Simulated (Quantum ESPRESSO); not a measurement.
# NaBi (P4/mmm): zone-centre phonons, part 2 of 2

Which modes does NaBi (P4/mmm) have at the zone centre?

Quantum ESPRESSO 7.5; DFT LDA, scalar-relativistic, plane waves, PseudoDojo norm-conserving pseudopotentials.

So far. Step 2 (A probe with smearing): No gap opens on this mesh, so smearing is kept; the start stands at -1.9 GPa. Step 4 (Ground state): The cell stands at -3.3e-4 GPa, close enough for phonons. The relaxed cell has a = 3.360, c = 4.713 Å (conventional setting).

## (5) Linear response at Γ

At q = 0 one unit cell holds all displacements; symmetry groups them into irreducible representations that are solved one by one. With smeared occupations no response to a homogeneous field can be asked.

Contents of ph.in:

```
phonons
 &inputph
    prefix='x',
    outdir='./tmp',
    fildyn='g.dyn',
    tr2_ph=1.0d-18,
    alpha_mix(1)=0.4,
    nmix_ph=8,
 /
0.000000000000 0.000000000000 0.000000000000
```

On the command line:

```bash
$ OMP_NUM_THREADS=1 mpirun -n 4 ph.x -nk 4 -in ph.in > ph.out
```

Output:

```text
[banners, grids, parts of the stress and lines that vanish by symmetry left out]
[banner, memory and clock lines left out]
Program PHONON v.7.5

     ./tmp/x.save/

     IMPORTANT: XC functional enforced from input :
     Exchange-correlation= PW
                           (   1   4   0   0   0   0   0)
     Any further DFT definition will be discarded
     Please, verify this is what you really want

     G-vector sticks info

     Reading collected, re-writing distributed wavefunctions in ./tmp/

     Number and degeneracy of irreps per q-point
       N         xq(1)         xq(2)         xq(3)   N irreps
       1   0.000000000   0.000000000   0.000000000       4
        1   1   2   2

     Calculation of q =    0.0000000   0.0000000   0.0000000

     phonons

     bravais-lattice index     =            6
     lattice parameter (alat)  =       6.3499  a.u.
     unit-cell volume          =     359.0885 (a.u.)^3
     number of atoms/cell      =            2
     number of atomic types    =            2
     kinetic-energy cut-off    =      88.0000  Ry
     charge density cut-off    =     352.0000  Ry
     convergence threshold     =      1.0E-18
     beta                      =       0.4000
     number of iterations used =            8
     Exchange-correlation= PW
                           (   1   4   0   0   0   0   0)

     celldm(1)=    6.34993  celldm(2)=    0.00000  celldm(3)=    1.40247
     celldm(4)=    0.00000  celldm(5)=    0.00000  celldm(6)=    0.00000

     crystal axes: (cart. coord. in units of alat)
               a(1) = (  1.0000  0.0000  0.0000 )
               a(2) = (  0.0000  1.0000  0.0000 )
               a(3) = (  0.0000  0.0000  1.4025 )

     reciprocal axes: (cart. coord. in units 2 pi/alat)
               b(1) = (  1.0000  0.0000  0.0000 )
               b(2) = (  0.0000  1.0000  0.0000 )
               b(3) = (  0.0000  0.0000  0.7130 )

     Atoms inside the unit cell:

     Cartesian axes

     site n.  atom      mass           positions (alat units)
        1  Na     22.9898   tau(    1) = (    0.50000    0.50000    0.70124  )
        2  Bi    208.9804   tau(    2) = (    0.00000    0.00000    0.00000  )

     Computing dynamical matrix for
                    q = (   0.0000000   0.0000000   0.0000000 )

     17 Sym.Ops. (with q -> -q+G )

     G cutoff =  359.5180  (  40049 G-vectors)     FFT grid: ( 40, 40, 54)

     number of k points=    84  Marzari-Vanderbilt smearing, width (Ry)=  0.0200
                       cart. coord. in units 2pi/alat
        k(    1) = (   0.0000000   0.0000000   0.0000000), wk =   0.0033333
        k(    2) = (   0.0000000   0.0000000   0.1188376), wk =   0.0066667
        k(    3) = (   0.0000000   0.0000000   0.2376752), wk =   0.0066667
        [... further k-points left out ...]

     PseudoPot. # 1 for Na read from file:
     ./pseudo/Na.upf
     Pseudo is Norm-conserving, Zval =  9.0
     Using radial grid of 1968 points,  4 beta functions with:
                l(1) =   0
                l(2) =   0
                l(3) =   1
                l(4) =   1

     PseudoPot. # 2 for Bi read from file:
     ./pseudo/Bi.upf
     Pseudo is Norm-conserving + core correction, Zval = 15.0
     Using radial grid of 1454 points,  6 beta functions with:
                l(1) =   0
                l(2) =   0
                l(3) =   1
                l(4) =   1
                l(5) =   2
                l(6) =   2

     Mode symmetry, D_4h(4/mmm) point group:

     Atomic displacements:
     There are    4 irreducible representations

     Representation     1      1 modes -  To be done

     Representation     2      1 modes -  To be done

     Representation     3      2 modes -  To be done

     Representation     4      2 modes -  To be done

     Alpha used in Ewald sum =   2.8000

     Representation #   1 mode #   1

     Self-consistent Calculation
      iter #   1   av.it.:   6.8
      thresh= 1.000E-02 alpha_mix =  0.400 |ddv_scf|^2 =  1.982E-05
      iter #   2   av.it.:   9.9
      thresh= 4.452E-04 alpha_mix =  0.400 |ddv_scf|^2 =  1.334E-06
      iter #   3   av.it.:  10.2
      thresh= 1.155E-04 alpha_mix =  0.400 |ddv_scf|^2 =  1.537E-07
      iter #   4   av.it.:  10.0
      thresh= 3.921E-05 alpha_mix =  0.400 |ddv_scf|^2 =  3.704E-09
      iter #   5   av.it.:  10.7
      thresh= 6.086E-06 alpha_mix =  0.400 |ddv_scf|^2 =  1.765E-11
      iter #   6   av.it.:  10.2
      thresh= 4.201E-07 alpha_mix =  0.400 |ddv_scf|^2 =  1.650E-12
      iter #   7   av.it.:  10.4
      thresh= 1.284E-07 alpha_mix =  0.400 |ddv_scf|^2 =  1.932E-14
      iter #   8   av.it.:  10.9
      thresh= 1.390E-08 alpha_mix =  0.400 |ddv_scf|^2 =  5.694E-17
      iter #   9   av.it.:  10.5
      thresh= 7.546E-10 alpha_mix =  0.400 |ddv_scf|^2 =  1.262E-17
      iter #  10   av.it.:  11.2
      thresh= 3.552E-10 alpha_mix =  0.400 |ddv_scf|^2 =  4.456E-20

     End of self-consistent calculation

     Convergence has been achieved

     Representation #   2 mode #   2

     Self-consistent Calculation
      iter #   1   av.it.:   7.3
      thresh= 1.000E-02 alpha_mix =  0.400 |ddv_scf|^2 =  5.145E-05
      iter #   2   av.it.:  10.0
      thresh= 7.173E-04 alpha_mix =  0.400 |ddv_scf|^2 =  2.328E-07
      iter #   3   av.it.:  10.0
      thresh= 4.825E-05 alpha_mix =  0.400 |ddv_scf|^2 =  1.911E-08
      iter #   4   av.it.:  10.6
      thresh= 1.382E-05 alpha_mix =  0.400 |ddv_scf|^2 =  2.773E-10
[...]
End of self-consistent calculation

     Convergence has been achieved

     Representation #   3 modes #   3   4

     Self-consistent Calculation
[...]
End of self-consistent calculation

     Convergence has been achieved

     Representation #   4 modes #   5   6

     Self-consistent Calculation
[...]
iter #   3   av.it.:  10.5
      thresh= 6.054E-05 alpha_mix =  0.400 |ddv_scf|^2 =  1.015E-09
      iter #   4   av.it.:  11.4
      thresh= 3.186E-06 alpha_mix =  0.400 |ddv_scf|^2 =  8.404E-11
      iter #   5   av.it.:  11.4
      thresh= 9.168E-07 alpha_mix =  0.400 |ddv_scf|^2 =  1.185E-12
      iter #   6   av.it.:  10.7
      thresh= 1.089E-07 alpha_mix =  0.400 |ddv_scf|^2 =  1.771E-13
      iter #   7   av.it.:  11.4
      thresh= 4.209E-08 alpha_mix =  0.400 |ddv_scf|^2 =  9.900E-16
      iter #   8   av.it.:  11.9
      thresh= 3.146E-09 alpha_mix =  0.400 |ddv_scf|^2 =  4.058E-18
      iter #   9   av.it.:  11.4
      thresh= 2.015E-10 alpha_mix =  0.400 |ddv_scf|^2 =  7.228E-19

     End of self-consistent calculation

     Convergence has been achieved

     Number of q in the star =    1
     List of q in the star:
          1   0.000000000   0.000000000   0.000000000

     Diagonalizing the dynamical matrix

     q = (    0.000000000   0.000000000   0.000000000 )

 **************************************************************************
     freq (    1) =       0.180368 [THz] =       6.016425 [cm-1]
     freq (    2) =       0.180368 [THz] =       6.016425 [cm-1]
     freq (    3) =       0.218025 [THz] =       7.272537 [cm-1]
     freq (    4) =       3.292831 [THz] =     109.837025 [cm-1]
     freq (    5) =       3.292831 [THz] =     109.837025 [cm-1]
     freq (    6) =       5.051928 [THz] =     168.514170 [cm-1]
 **************************************************************************

     Mode symmetry, D_4h(4/mmm) point group:

     freq (   1-   2) =          6.0  [cm-1]   --> E_u  X_5' M_5'  I
     freq (   3-   3) =          7.3  [cm-1]   --> A_2u X_4' M_4'  I
     freq (   4-   5) =        109.8  [cm-1]   --> E_u  X_5' M_5'  I
     freq (   6-   6) =        168.5  [cm-1]   --> A_2u X_4' M_4'  I
```

Run time: 6.2 min. Hardware: 4 MPI ranks of Arm Neoverse V1, shared host.

This step gave:

| Item | Value |
| --- | --- |
| largest acoustic frequency at the zone centre before the sum rule | 7.27 cm⁻¹ |
| highest optical zone-centre mode (no LO-TO term) | 168.5 cm⁻¹ |
| lowest optical zone-centre mode | 109.8 cm⁻¹ |

The acoustic modes at Γ come out as far as 7.3 cm⁻¹ from zero, where they should vanish, a small numerical error.

## (6) Modes with the sum rule

A rigid shift of the crystal must cost nothing, but grids and finite bases break this; the acoustic sum rule is imposed before the matrix is diagonalised again.

Contents of dynmat.in:

```
 &input
    fildyn='g.dyn',
    asr='crystal',
    fileig='dynmat.eig',
 /
```

On the command line:

```bash
$ dynmat.x -in dynmat.in > dynmat.out
```

Output:

```text
[banner, memory and clock lines left out]
Program DYNMAT v.7.5

     Reading Dynamical Matrix from file g.dyn
     ...Force constants read
     ...epsilon and Z* not read (not found on file)
     Acoustic Sum Rule: || Z*(ASR) - Z*(orig)|| =    0.000000E+00
     Acoustic Sum Rule: ||dyn(ASR) - dyn(orig)||=    1.093760E-03
     A direction for q was not specified:TO-LO splitting will be absent

     Polarizability (A^3 units)
     multiply by 1.000000 for Clausius-Mossotti correction
         0.000000    0.000000    0.000000
         0.000000    0.000000    0.000000
         0.000000    0.000000    0.000000

     IR activities are in (D/A)^2/amu units

# mode   [cm-1]    [THz]      IR
    1     -0.00   -0.0000    0.0000
    2      0.00    0.0000    0.0000
    3      0.00    0.0000    0.0000
    4    108.82    3.2623    0.0000
    5    108.82    3.2623    0.0000
    6    167.55    5.0230    0.0000
```

Run time: 0.45 s. Hardware: 1 thread.

Numbers from this step:

```
highest optical zone-centre mode (no LO-TO term) : 167.6 cm⁻¹
lowest optical zone-centre mode                  : 108.8 cm⁻¹
```

Unit eigenvectors of the mass-weighted matrix after the sum rule; no LO-TO term. Modes at Γ, with each element's share of the kinetic energy:

| mode | frequency (cm⁻¹) | symmetry | Na % | Bi % |
| --- | --- | --- | --- | --- |
| 1 | 0.0 | acoustic | 10 | 90 |
| 2 | 0.0 | acoustic | 10 | 90 |
| 3 | 0.0 | acoustic | 10 | 90 |
| 4 | 108.8 | Eu | 90 | 10 |
| 5 | 108.8 | Eu | 90 | 10 |
| 6 | 167.6 | A2u | 90 | 10 |

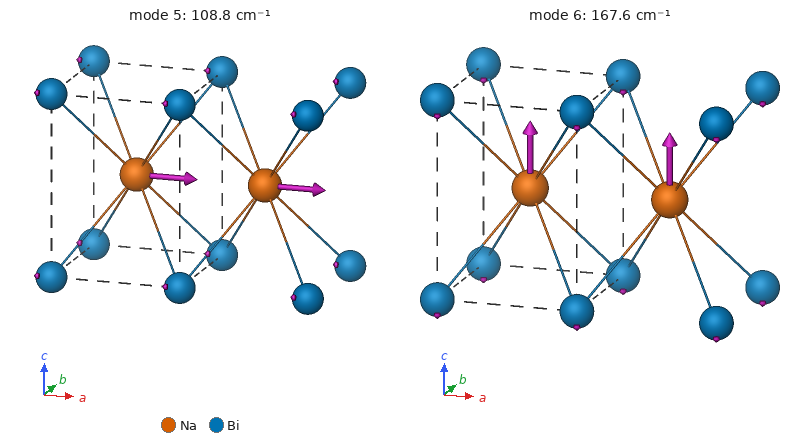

Displacement patterns of modes 5 and 6 at Γ; arrows are exaggerated. 2×1×1 cells are drawn. Some periodic images of atoms are drawn too.

The rule also moves an optical mode by 1.0 cm⁻¹.

## (7) Sum rules set otherwise (asr no)

Without the rule the raw error of the acoustic modes shows.

Contents of dynmat.in:

```
 &input
    fildyn='g.dyn',
    asr='no',
    fileig='dynmat.eig',
 /
```

On the command line:

```bash
$ dynmat.x -in dynmat.in > dynmat.out
```

Output:

```text
[banner, memory and clock lines left out]
Program DYNMAT v.7.5

     Reading Dynamical Matrix from file g.dyn
     ...Force constants read
     ...epsilon and Z* not read (not found on file)
     A direction for q was not specified:TO-LO splitting will be absent

     Polarizability (A^3 units)
     multiply by 1.000000 for Clausius-Mossotti correction
         0.000000    0.000000    0.000000
         0.000000    0.000000    0.000000
         0.000000    0.000000    0.000000

     IR activities are in (D/A)^2/amu units

# mode   [cm-1]    [THz]      IR
    1      6.02    0.1804    0.0000
    2      6.02    0.1804    0.0000
    3      7.27    0.2180    0.0000
    4    109.84    3.2928    0.0000
    5    109.84    3.2928    0.0000
    6    168.51    5.0519    0.0000
```

Elapsed: 0.45 s, on 1 thread.

This step gave:

- highest optical zone-centre mode (no LO-TO term): 168.5 cm⁻¹
- lowest optical zone-centre mode: 109.8 cm⁻¹

Zone-centre frequencies as printed; negative means imaginary. Modes:

| mode | frequency (cm⁻¹) |
| --- | --- |
| 1 | 6.02 |
| 2 | 6.02 |
| 3 | 7.27 |
| 4 | 109.8 |
| 5 | 109.8 |
| 6 | 168.5 |

Against the first rule no mode moves by more than 7.3 cm⁻¹.

## (8) Sum rules set otherwise (asr simple)

The rule can be imposed in more than one way; the choices should agree where the raw error is small.

Contents of dynmat.in:

```
 &input
    fildyn='g.dyn',
    asr='simple',
    fileig='dynmat.eig',
 /
```

On the command line:

```bash
$ dynmat.x -in dynmat.in > dynmat.out
```

Output:

```text
[banner, memory and clock lines left out]
Program DYNMAT v.7.5

     Reading Dynamical Matrix from file g.dyn
     ...Force constants read
     ...epsilon and Z* not read (not found on file)
     A direction for q was not specified:TO-LO splitting will be absent

     Polarizability (A^3 units)
     multiply by 1.000000 for Clausius-Mossotti correction
         0.000000    0.000000    0.000000
         0.000000    0.000000    0.000000
         0.000000    0.000000    0.000000

     IR activities are in (D/A)^2/amu units

# mode   [cm-1]    [THz]      IR
    1     -0.00   -0.0000    0.0000
    2     -0.00   -0.0000    0.0000
    3      0.00    0.0000    0.0000
    4    108.34    3.2479    0.0000
    5    108.34    3.2479    0.0000
    6    167.10    5.0095    0.0000
```

The job ended after 0.45 s (1 thread).

Numbers from this step:

```yaml
highest_optical_zone_centre_mode_no_lo_to_term: 167.1 cm⁻¹
lowest_optical_zone_centre_mode: 108.3 cm⁻¹
```

Zone-centre frequencies as printed; negative means imaginary. Modes:

| mode | frequency (cm⁻¹) |
| --- | --- |
| 1 | 0 |
| 2 | 0 |
| 3 | 0 |
| 4 | 108.3 |
| 5 | 108.3 |
| 6 | 167.1 |

Against the first rule no mode moves by more than 0.5 cm⁻¹.

## (9) What came out

```json
{
  "space group after relaxation": "P4/mmm",
  "volume per atom": "26.6 Å³",
  "highest optical zone-centre mode (no LO-TO term)": "167.6 cm⁻¹",
  "lowest optical zone-centre mode": "108.8 cm⁻¹",
  "imaginary optical modes at the zone centre (no q mesh in this session)": "none"
}
```

In words: At the LDA level the optical modes of NaBi (P4/mmm) at the zone centre run from 109 to 168 cm⁻¹. These are harmonic frequencies at zero temperature: anharmonic shifts and linewidths and thermal expansion are left out. Spin-orbit coupling is left out, which can matter for the heavy elements here. In a metal the frequencies hang on the k mesh and the smearing, most of all near Kohn anomalies. The structure comes from a database and need not be the phase that is stable at ambient conditions.

[Host names and launcher messages were left out of these logs when they were recorded.]

[Logs are printed without paths, hosts, clocks, repeated set-up lines and the standing remarks that a program may print on its own settings, such as how far it seeks lower states.]

[Hosts, paths, dates, database ids (printed as entryN), source tags and the programs' standing remarks are cut or masked in the printed files.]
